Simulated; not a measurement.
## PbSe (Clausthalite, Fm-3m): energy less the reference against volume, fitted and tested on a withheld row

System: PbSe (Clausthalite, Fm-3m), 1 Se and 1 Pb in the cell. From the study “Phonons of PbSe (Clausthalite, Fm-3m) against volume”.

Method: DFT LDA, scalar-relativistic, plane waves, PAW; PAW set soft_1. Settings shared by all rows: cutoff 420 eV. Spin-orbit coupling is left out, which can matter for the heavy elements here. The PAW files were made for PBE; the program adapts parts of them to the functional of the run, but their partial waves stay those of PBE, an approximation that was not tested in this session. Only the zone centre was solved, so an instability at another wavevector cannot show here.

Each row is one cell with its response, relaxed at fixed volume as far as symmetry leaves anything free; energies are extrapolated to zero smearing, and E0 is that at rest; imaginary frequencies occur in the series; shape and atoms are relaxed in each cell where symmetry leaves them free.

Computed values, one withheld:

```csv
volume (Å³/atom),energy less the reference (meV/atom)
24.813,?
25.364,36.76
25.916,19.82
26.467,8.44
27.019,2.05
27.294,0.51
27.57,0.00
28.121,1.94
28.673,7.49
29.224,16.28
```

**Question.** What energy less the reference should the row at volume = 24.813 Å³/atom hold? Fit a suitable law to the other rows.

**Law.** Energy against volume follows the Birch–Murnaghan form, which is a polynomial in the Eulerian strain: third order, a cubic in t = (V/27.294)^(−2/3) − 1. In symbols, E = c0 + c1 t + c2 t² + c3 t³, with energy less the reference in meV/atom.

**Fit.** Least squares on 9 rows gives c0 = 0.48463, c1 = 148.464, c2 = 11381 and c3 = 1984.

```csv
volume (Å³/atom),t,computed,fit,computed − fit
25.364,0.050106,36.76,36.746,0.014
25.916,0.035141,19.82,19.842,-0.022
26.467,0.020724,8.44,8.467,-0.027
27.019,0.0067739,2.05,2.013,0.037
27.294,0,0.51,0.485,0.025
27.57,-0.0066851,0.00,0.000,0.000
28.121,-0.019703,1.94,1.963,-0.023
28.673,-0.032325,7.49,7.511,-0.021
29.224,-0.044527,16.28,16.264,0.016
```

The slope vanishes at t = -0.006534, so the minimum lies at V = 27.294 × (1 + t)^(−3/2) = 27.56 Å³/atom. There B = V d²E/dV² = (4/9)(1 + t)² (d²E/dt²) / V = 57.8 GPa.

**Prediction.** At volume = 24.813 Å³/atom, t = 0.065594, so the law predicts 59.751 meV/atom. The computed value is 59.92 meV/atom, 0.169 above the prediction. The row lies beyond the fitted rows, so this is an extrapolation. The miss is 7.4 times the rms residual of the fit, 0.023.

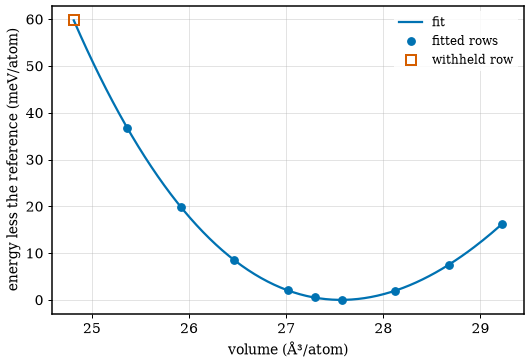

The rows, the fitted law and the withheld row.

Wall times in the study that this comes from, which may hold more runs than are used here (LDA, PbSe, 2 atoms, cutoff 420 eV), all on 4 threads of Intel Xeon Platinum 8581C at 2.30GHz (Emerald Rapids), shared host:

| run | k-mesh | runs | wall time |
| --- | --- | --- | --- |
| cell relaxation | 10×10×10 | 1 | 2 s |
| cell relaxation | 12×12×12 | 1 | 2.4 s |
| DFPT phonons | 12×12×12 | 10 | 6.5 to 7.9 s each |
| SCF | 12×12×12 | 9 | 0.65 to 1 s each |

[Logs are printed without paths, hosts, clocks, repeated set-up lines and the standing remarks that a program may print on its own settings, such as how far it seeks lower states.]

[Hosts, paths, dates, database ids (printed as entryN), source tags and the programs' standing remarks are cut or masked in the printed files.]
